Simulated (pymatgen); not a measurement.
# Neutron powder lines of Lu₂Ga₈Co

Lu₂Ga₈Co is tetragonal, space group P4/mmm (No. 123). The neutron powder pattern was calculated from the crystal structure from 10° to 65° for neutrons of 1.494 Å (kinematic theory, the nuclei alone scatter, B factors of 0.8 to 0.9 Å²). Lines under 1 % of the strongest are left out.

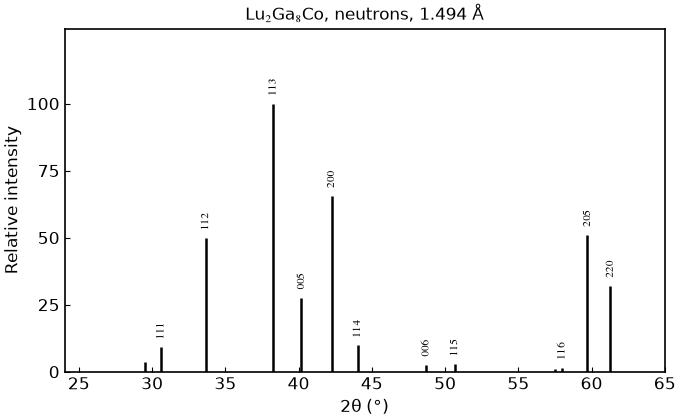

## Exercises

1. What d belongs to the highest line, at 2θ = 38.26°?
2. Where would the line at 42.25° stand with neutrons of 1.15 Å?
3. (200) stands at 42.25° and (005) at 40.19°. What are a and c of this tetragonal cell?
4. How many lines reach a fifth of the strongest?

## Answers

1. d = λ / (2 sin θ) = 1.4940 / (2 × sin 19.130°) = 2.279 Å; the planes are (113).
2. The spacing stays at 2.073 Å, so sin θ = 1.15 / (2 × 2.073) = 0.2774 and 2θ = 32.2°.
3. (200) gives a = d√(h² + k²) = 2.073 × 2.000 = 4.15 Å; (005) gives c = 5d = 5 × 2.174 = 10.87 Å.
4. Six: at 33.7°, 38.3°, 40.2°, 42.2°, 59.7° and 61.3°.

Run time: 1.4 s on 1 thread of Arm Neoverse V2, shared host (pymatgen, neutron powder pattern, Lu2Ga8Co).
